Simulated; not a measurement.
## W: single-point calculation

The run: single-point calculation of W (P1, 8 atoms in the cell). Method and program: DFT PBEsol, scalar-relativistic, plane waves, PAW, no spin polarisation.

The structure derives from an entry of the Crystallography Open Database. It belongs to a series of runs on one base structure; here: all atoms moved at random, sigma 0.15 A a component, cell strained at random, sigma 0.1. Figures and captions count atoms from 1; the log counts them from 0 in places.

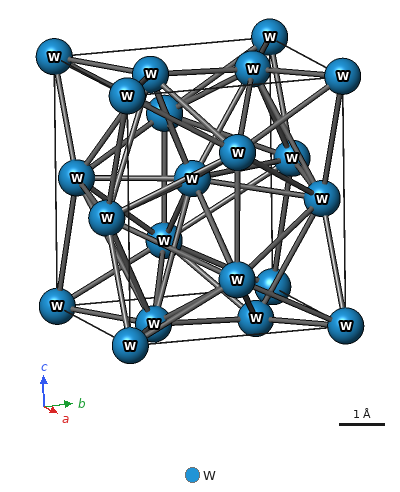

The input geometry (ball-and-stick view of the cell of the calculation, set on other vectors, seen slightly off an axis).

### The input
```yaml
crystal:
  lattice:
    - [5.73398841, 0.0835637944, -0.003766273]
    - [0.0835637944, 4.5111189464, 0.1095315005]
    - [-0.003766273, 0.1095315005, 5.3252501402]
  atoms:
    - { symbol: W, position: [-0.0021554392, 0.0073973518, 0.0020281196] }
    - { symbol: W, position: [0.4505148667, 0.4732887377, 0.524774921] }
    - { symbol: W, position: [0.0268120336, 0.5084284354, 0.2509097394] }
    - { symbol: W, position: [0.0091394793, 0.5216270721, 0.7297029364] }
    - { symbol: W, position: [0.2600676468, 0.0319726543, 0.5019246251] }
    - { symbol: W, position: [0.7703765674, 0.0242254511, 0.5086594072] }
    - { symbol: W, position: [0.532447874, 0.7189070968, 0.0069362794] }
    - { symbol: W, position: [0.4527969714, 0.2141532008, -0.0249360281] }
basis:
  ecutwfc: 420
kpoints:
  mp_grid: { grid: [8, 8, 8] }
hamiltonian:
  xc: pbesol
scf:
  occupations: { method: gaussian, width: 0.15 }
output:
  forces: true
  stress: true
  eigenvalues: true
```

Machine: 2 threads of Arm Neoverse V2, 24 GiB of memory available, shared host.

Launch command:
```bash
dft run input.yaml --threads 2 --pin off --max-ram 5120MiB --backend cpu --events-out ev --progress --plain --runs-dir out
```

### The program's output
```
Engine: dft, aarch64-unknown-linux-gnu
Pseudopotentials: kind: paw
Pseudopotential: W, paw, valence charge 14, recommended cutoff 420 eV (normal), W.paw
Functional definition: PBEsol
  exchange = pbesol_x
  correlation = pbesol_c
Crystal: 8 atoms, lattice volume = 137.641 Å³
Basis set: ecut = 420 eV, 2681 PW (Γ), exchange–correlation on 80×64×72 points (8 copies of the dense FFT grid, shifted against one another)
Bands: 68, of which v1, the nominal top of the filled ones, is band 56 counted from 1 (55 counted from 0)
Symmetry: 1 space group operations
Space group: P1 (ITA 1), of the structure as read, at distance tolerance 5.2e-5 Å
k-points: 260 of 512 (time reversal used)
Non-local potential: W, projectors of the file, l = 0: 3, l = 1: 2, l = 2: 2, l = 3: 1
PAW form: soft (Blöchl's): semilocal exchange-correlation on the pseudo side does not see the compensation charge
PAW frozen core: W, regenerated for the run's functional, and the local potential with it (the file was generated under x = pbe(κ = 0.804, μ = 0.2195149727645171), c = pbe(β = 0.06672455060314922))
PAW one-centre angular grid: W, 590 points (default); XC on 64 Gauss nodes
Initial density: superposition of atomic densities (neutral atoms: chi_scale 0, normalization atom), corrected by the library's trained network
Initial wavefunctions: pseudopotential atomic-orbital guess
Functional: x = pbesol(κ = 0.804, μ = 0.12345679012345678), c = pbesol(β = 0.046)
SCF iter   1: F=—  HF=-82045.620303 eV  |F-HF|=—  |Δ(HF+E_count)|=         —  Δρ=7.20e-3  dr2=7.03e-2  ethr=1.77e-3  ⟨swp⟩=4.1  Hψ=65146  notcnv=0
preconditioner: auto → Kerker (q_TF=auto, 2.636 Å⁻¹)  [metal: Δε(μ)=0.002 eV  Ē_g=4.774 eV  σ=0.150 eV  W_gap=0.01  n_scr=40 (ndim 8)  ℏωp=21.9 eV  f_vac=0.000  D(μ)=7.04/eV (n_scr^D=70)]
SCF iter   2: F=—  HF=-82045.609879 eV  |F-HF|=—  |Δ(HF+E_count)|=   1.04e-2  Δρ=4.00e-3  dr2=2.16e-2  ethr=6.28e-5  ⟨swp⟩=1.0  Hψ=20540  notcnv=0
SCF iter   3: F=—  HF=-82045.605511 eV  |F-HF|=—  |Δ(HF+E_count)|=   4.37e-3  Δρ=4.48e-4  dr2=3.25e-4  ethr=1.92e-5  ⟨swp⟩=2.0  Hψ=21922  notcnv=0
SCF iter   4: F=—  HF=-82045.605438 eV  |F-HF|=—  |Δ(HF+E_count)|=   7.36e-5  Δρ=8.91e-5  dr2=1.60e-5  ethr=2.90e-7  ⟨swp⟩=2.0  Hψ=23070  notcnv=0
SCF iter   5: F=—  HF=-82045.605367 eV  |F-HF|=—  |Δ(HF+E_count)|=   7.07e-5  Δρ=2.23e-5  dr2=9.03e-7  ethr=1.43e-8  ⟨swp⟩=2.0  Hψ=22954  notcnv=0
SCF iter   6: F=-82045.605367 eV  HF=-82045.605367 eV  |F-HF|=1.69e-8  |Δ(HF+E_count)|=   1.89e-7  Δρ=4.53e-6  dr2=3.42e-8  ethr=8.93e-11  ⟨swp⟩=10.5  Hψ=76822  notcnv=0
SCF 1 converged in 6 iterations: F = -82045.605367 eV  dr2 = 3.42e-8
  greatest PAW one-centre occupation: 1.000 electrons in one spin orbital (limit 2), on the W atom at site 5 (counted from 0), in its partial waves of l = 0
SCF converged after 6 iterations
Free energy (F): -82045.605367 eV
Harris-Foulkes:  -82045.605367 eV  (|F-HF|=1.69e-8)
Internal energy: -82045.525645 eV  (E = F + TS)
E sigma→0 (E₀):  -82045.565506 eV
Entropy (-TS):   -0.079722 eV (-9.965 meV/atom)
Fermi energy:    20.221530 eV
--- Per-component energies (eV) ---
  E_band       = -887.875205
  E_kinetic    = 3597.264018
  E_local      = -5726.177938  (includes V_loc(G=0)·N_el)
  E_nonlocal   = 34.399339
  E_hartree    = 2063.761819
  E_xc         = -2115.761910
  E_vxc        = -1901.388776  (∫ρ·V_xc dr)
  E_paw        = -67490.896805  (= ΣΔE_a)
  E_vpaw       = -1019.496211  (= ΣTr[D̂ρ^β])
  E_aug_tail   = -0.000501  (compensation charges beyond the density's cutoff)
  E_ewald      = -12409.888003
  E_core_change = 1.774337  (= ΣΔE_core)
  E_smearing   = -0.079722  (= −TS)
  E_closure    = 0.000000  (closes the sum)
  Σ components = -82045.605367   (vs F -82045.605367, Δ=0.00e0)
--- Forces (eV/Å), atoms counted from 1 ---
  atom   1  W     -0.43249074     0.42825194    -0.17946636
  atom   2  W      4.34711889     3.92175123    -1.65587989
  atom   3  W     -0.63533625    -0.04523056    -0.38654801
  atom   4  W     -1.14651301     0.09564135     1.01850064
  atom   5  W     -1.94316978    -3.97036451    -0.38058416
  atom   6  W     -0.53686521    -1.13252805    -0.19391787
  atom   7  W      1.17710121    -0.61177951     0.88080266
  atom   8  W     -0.82984330     1.31428237     0.89709143
  max |Σ_I F_I| component: 2.43e-5 eV/Å
--- Stress (GPa, compression-positive) ---
      -23.184506       1.496066       1.722514
        1.496065      29.401944      -2.081721
        1.722515      -2.081720     -14.584765
  P = ⅓ Tr σ = -2.7891 GPa (-27.891 kbar)
--- Band table (eV; the first three rows and the last of 260) ---
  k-point 0: bands = ["-53.8374", "-53.6959", "-53.6205", "-53.5810", "-53.5036", "-53.3973", "-53.3722", "-53.2052", "-19.7936", "-18.8314", "-18.5114", "-18.3776", "-18.3312", "-18.2353", "-18.0991", "-18.0061", "-17.9555", "-17.9049", "-17.8666", "-17.7728", "-17.7217", "-17.6943", "-17.6345", "-17.6120", "-17.5715", "-17.5447", "-17.3615", "-17.3224", "-17.1677", "-17.1004", "-16.7286", "-16.3344", "11.3126", "14.5211", "14.6990", "15.4552", "15.8516", "16.1337", "16.2033", "16.2701", "16.5501", "16.6703", "16.8561", "17.0147", "17.3138", "17.5535", "17.6287", "17.8771", "17.9554", "18.4014", "18.6859", "19.1096", "19.2709", "19.5226", "19.5584", "20.0511", "20.1432", "20.8738", "21.1688", "21.4561", "21.5807", "21.6668", "21.8122", "22.3338", "22.5458", "23.0330", "23.2749", "23.6329"]
  k-point 1: bands = ["-53.8372", "-53.6954", "-53.6183", "-53.5803", "-53.5083", "-53.3973", "-53.3711", "-53.2052", "-19.7948", "-18.8317", "-18.4857", "-18.3627", "-18.3161", "-18.2335", "-18.1061", "-18.0014", "-17.9551", "-17.9063", "-17.8739", "-17.7729", "-17.7193", "-17.6933", "-17.6363", "-17.6221", "-17.5789", "-17.5462", "-17.3615", "-17.3218", "-17.2026", "-17.1007", "-16.7280", "-16.3351", "11.4422", "14.5382", "14.7458", "15.2245", "15.9664", "16.1186", "16.1861", "16.3190", "16.4117", "16.6788", "16.8487", "17.0234", "17.1811", "17.5744", "17.7297", "17.8368", "18.1033", "18.4200", "18.7307", "19.0706", "19.2037", "19.4863", "19.6952", "20.1195", "20.1927", "20.7078", "21.1428", "21.3103", "21.5330", "21.8112", "21.9379", "22.3621", "22.6120", "23.0778", "23.2765", "23.6189"]
  k-point 2: bands = ["-53.8366", "-53.6943", "-53.6128", "-53.5775", "-53.5208", "-53.3974", "-53.3687", "-53.2052", "-19.7976", "-18.8326", "-18.4245", "-18.3274", "-18.2707", "-18.2223", "-18.1154", "-18.0030", "-17.9551", "-17.9117", "-17.8812", "-17.7770", "-17.7161", "-17.6937", "-17.6523", "-17.6302", "-17.5965", "-17.5495", "-17.3643", "-17.3286", "-17.2961", "-17.0937", "-16.7266", "-16.3367", "11.8164", "14.3698", "14.8279", "15.0539", "15.8523", "15.9983", "16.0775", "16.3674", "16.5035", "16.7042", "16.8029", "16.9821", "17.2438", "17.5880", "17.8201", "18.0035", "18.2365", "18.4072", "18.7363", "18.9786", "19.1401", "19.3863", "19.9137", "20.0901", "20.4182", "20.6310", "21.0072", "21.2121", "21.3952", "21.8215", "22.1405", "22.4137", "22.8320", "23.0376", "23.3943", "23.5668"]
  k-point 259: bands = ["-53.6849", "-53.6821", "-53.5926", "-53.5661", "-53.5519", "-53.5287", "-53.3911", "-53.2242", "-18.7106", "-18.6585", "-18.3614", "-18.3154", "-18.2486", "-18.0982", "-18.0645", "-18.0411", "-17.9814", "-17.9238", "-17.8928", "-17.8520", "-17.8326", "-17.7907", "-17.7097", "-17.6652", "-17.6275", "-17.5543", "-17.4918", "-17.3197", "-17.2940", "-17.2458", "-17.1922", "-16.8896", "14.9714", "15.0537", "15.1298", "15.3962", "15.4592", "15.6000", "15.7567", "15.9405", "16.6461", "16.7679", "16.9845", "17.0490", "17.2703", "17.3706", "17.7181", "17.8646", "18.1551", "18.2617", "18.6178", "18.8363", "18.9147", "19.1157", "19.6211", "19.7384", "20.4571", "20.6518", "20.8134", "21.1570", "21.7136", "22.1754", "22.3165", "22.4474", "22.7957", "22.9658", "23.0618", "23.3684"]
```

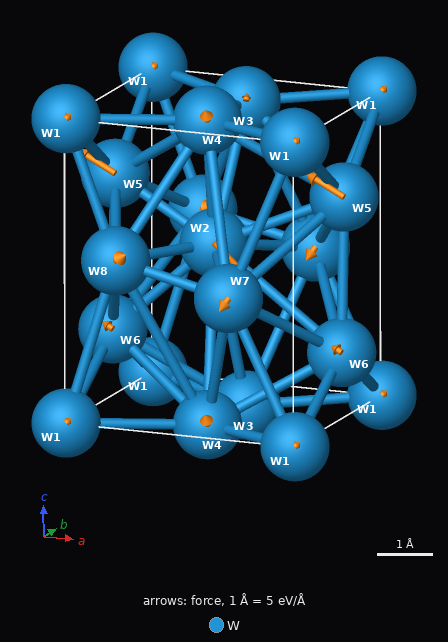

Forces on the atoms as orange arrows (ball-and-stick view of the cell of the calculation, set on other vectors, seen slightly off an axis; atoms are numbered from 1 in the order of the input). The largest act on W2 (6.08 eV/Å); W5 (4.44 eV/Å). The geometry is not a stationary point of this energy.

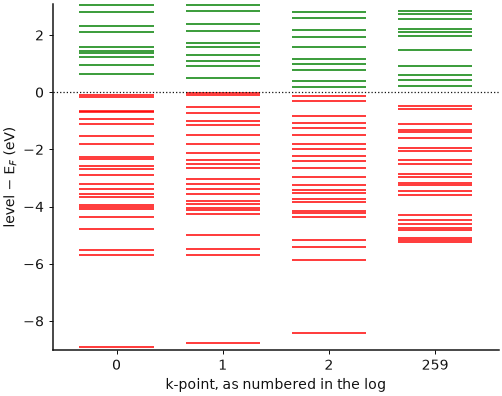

Kohn–Sham levels near the Fermi level (dotted) at the few k-points that the log prints; levels within 0.02 eV of each other stand side by side. The system is metallic on the full mesh.

### Summary

| quantity | value |
| --- | --- |
| outcome | converged |
| space group (tolerance 0.01 Å) | P1 (1) |
| electrons treated | 112 |
| free energy | −82045.6054 eV |
| Fermi energy | 20.222 eV |
| gap on the k-point mesh | none (metallic) |
| pressure | −2.79 GPa |
| largest force (length of the vector) | 6.084 eV/Å |
| wall time | 80 s (CPU time 2.7 min) |
| peak memory | 1.6 GiB |

### Notes

Spin–orbit coupling is left out, which matters for W.
